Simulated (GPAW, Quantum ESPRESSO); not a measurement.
Consider KClO3 (R3m).

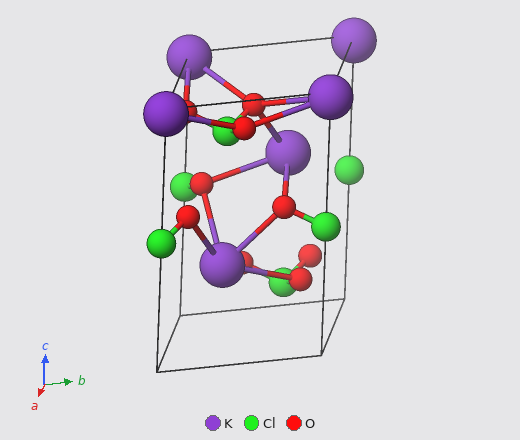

The structure (potassium purple, chlorine green, oxygen red). Bonds to atoms that aren't drawn are left out. Some periodic images of atoms are drawn too.

```xyz
5
Lattice="2.9120 1.6812 3.0349 -2.9120 1.6812 3.0349 0.0000 -3.3625 3.0349" Properties=species:S:1:pos:R:3 pbc="T T T"
K     0.0000    0.0000    8.9359
Cl    0.0000    0.0000    4.4534
O     0.0000   -1.3992    5.0208
O    -1.2117    0.6996    5.0208
O     1.2117    0.6996    5.0208
```

Absorber: atom 3, with 1 Cl at 1.51 Å (terminal, site symmetry m). Method: Quantum ESPRESSO XSpectra, LDA, full core hole (charged cell), 20-atom cell with 7.4 Å between holes, 4×4×4 k points, dipole transitions, Lorentzian half width 0.3 eV up to 4 eV, rising linearly to 2.5 eV at 25 eV (counted from xe0, 1.2 eV below the zero used here).

Q: Predict the near-edge structure at the O K edge.

Main maxima up to 24 eV above the zero (height): 0.1 eV (6.21), 1.0 eV (2.68), 1.4 eV (2.47), 7.0 eV (1.06) and 19.7 eV (0.83). A K edge sees empty p states on the absorber. The total-energy difference plus the lowest empty eigenvalue puts the zero at 535.82 eV. One term is added: -8.83 eV, since the hole is spin-paired here and a spin-polarised one costs that much less in the free atom (computed apart). The photon energy is then 526.99 eV. The functional and the charged cell's background leave an error in such absolute values: in the free atom LDA prices this hole 4.1 eV below PBE (computed apart), and PBE is itself good to a few eV.

The O K spectrum (energy from the lowest empty level; intensity scaled to a mean of 1 over the first 20 eV; the points at xe0, where the cut of filled states can leave a spike, are interpolated; polarised curves are means over the symmetry-equivalent atoms):

```
E (eV)  isotropic  ε ⊥ c  ε ∥ c
  -2.0       0.18   0.21   0.10
  -0.5       1.66   2.03   0.91
   1.0       2.65   3.51   0.92
   2.5       0.47   0.49   0.42
   4.0       0.68   0.69   0.67
   5.5       0.75   0.81   0.63
   7.0       1.06   1.20   0.79
   8.5       0.94   0.96   0.90
  10.0       0.97   0.93   1.06
  11.5       0.93   0.86   1.08
  13.0       0.78   0.71   0.94
  14.5       0.68   0.68   0.68
  16.0       0.70   0.74   0.62
  17.5       0.76   0.79   0.70
  19.0       0.82   0.82   0.82
  20.5       0.82   0.82   0.82
  22.0       0.79   0.79   0.78
  23.5       0.73   0.74   0.73
  25.0       0.67   0.67   0.65
  26.5       0.61   0.62   0.59
  28.0       0.59   0.60   0.57
  29.5       0.59   0.59   0.57
  31.0       0.57   0.58   0.56
```

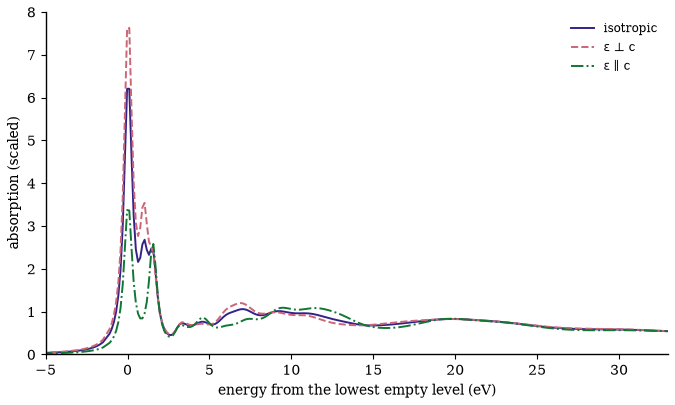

The O K edge.

The structure is a computed Materials Project entry and may be a hypothetical form.

Wall times in the study that this comes from, which may hold more runs than are used here (LDA, KClO3), on shared hosts:

| program | run | atoms | k-mesh | cutoff | spectrum's k-mesh | empty bands | core hole | hardware | wall time |
| --- | --- | --- | --- | --- | --- | --- | --- | --- | --- |
| Quantum ESPRESSO's pw.x | SCF | 5 | 6×6×6 | 50 Ry | – | – | – | 4 MPI ranks of Arm Neoverse V1 | 31 s |
| Quantum ESPRESSO's xspectra.x | absorption spectrum | 5 | 5×5×5 | 50 Ry | – | – | – | 4 MPI ranks of Arm Neoverse V1 | 83 s |
| Quantum ESPRESSO's xspectra.x | a stored spectrum broadened anew | 5 | 5×5×5 | 50 Ry | – | – | – | 1 thread of Arm Neoverse V1 | 5.7 s |
| Quantum ESPRESSO's pw.x | SCF | 20 | 3×3×3 | 50 Ry | – | – | – | 4 MPI ranks of Arm Neoverse V1 | 2.7 min |
| Quantum ESPRESSO's ld1.x | pseudopotential | 20 | – | – | – | – | FCH | 1 thread of Arm Neoverse V1 | 0.65 s |
| Quantum ESPRESSO's pw.x | SCF | 20 | 3×3×3 | 50 Ry | – | – | FCH | 4 MPI ranks of Arm Neoverse V1 | 2.7 min |
| Quantum ESPRESSO's xspectra.x | absorption spectrum | 20 | 4×4×4 | 50 Ry | – | – | FCH | 8 MPI ranks of Arm Neoverse V2 | 3 min |
| Quantum ESPRESSO's xspectra.x | a stored spectrum broadened anew | 20 | 4×4×4 | 50 Ry | – | – | FCH | 1 thread of Arm Neoverse V2 | 3.4 s |
| Quantum ESPRESSO's pw.x | SCF | 20 | 3×3×3 | 50 Ry | – | – | XCH | 4 MPI ranks of Arm Neoverse V1 | 2.4 min |

Each time is that of one step. Some steps read the files of earlier runs, which need not all be listed here.

[Banner, clock and machine lines of the logs are left out without a mark of their own.]

[Logs are printed without paths, hosts, clocks, repeated set-up lines and the standing remarks that a program may print on its own settings, such as how far it seeks lower states.]

[Hosts, paths, dates, database ids (printed as entryN), source tags and the programs' standing remarks are cut or masked in the printed files.]

[Lists of maxima count a maximum above −3 eV only where it reaches 4 % of the highest in the window and stands out from its surroundings by 2 % of it (1.5 % where it reaches 55 %); shoulders and weaker maxima are passed over, and of the rest the first, up to two pre-edge ones and the few strongest are named.]

[This study's Quantum ESPRESSO runs used version 7.5.]
